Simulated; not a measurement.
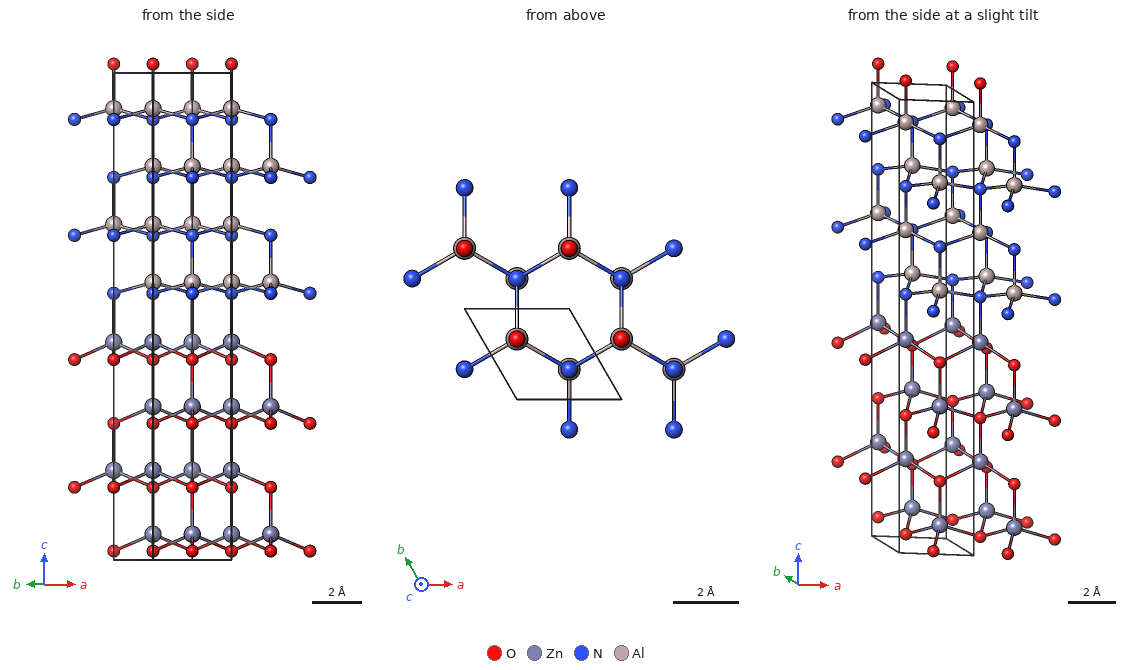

A ball-and-stick picture of a periodic stack of two materials, seen from the side, from above and from the side at a slight tilt; the box is the simulation cell in a reduced setting, and 2×2 cells are drawn in the plane (a layer on the cell's face shows at both ends).

Q: Which crystals and which planes make up the interface?

A: ZnO (0 0 1) (P6_3mc, 8 atoms) and AlN (0 0 1) (P6_3mc, 8 atoms).

Q: Give the in-plane cell and the period of the stack.

A: The in-plane vectors are 3.24 and 3.24 Å long, those of ZnO, to which AlN is strained; the stack repeats after 20.1 Å.

The atoms and the stacking vector were relaxed with DFT r2SCAN, scalar-relativistic, plane waves, PAW, the in-plane cell held. The two parents, named as they started, are listed structures, not always the stable forms, and thin layers can change their stacking on relaxation.

The r2SCAN cell relaxation behind this (16 atoms in its input) took 59 s (wall time) on 2 threads of AMD EPYC 9R45 (Zen 5), with a peak memory of 0.99 GiB. The host was shared with other jobs. The program was a development build.
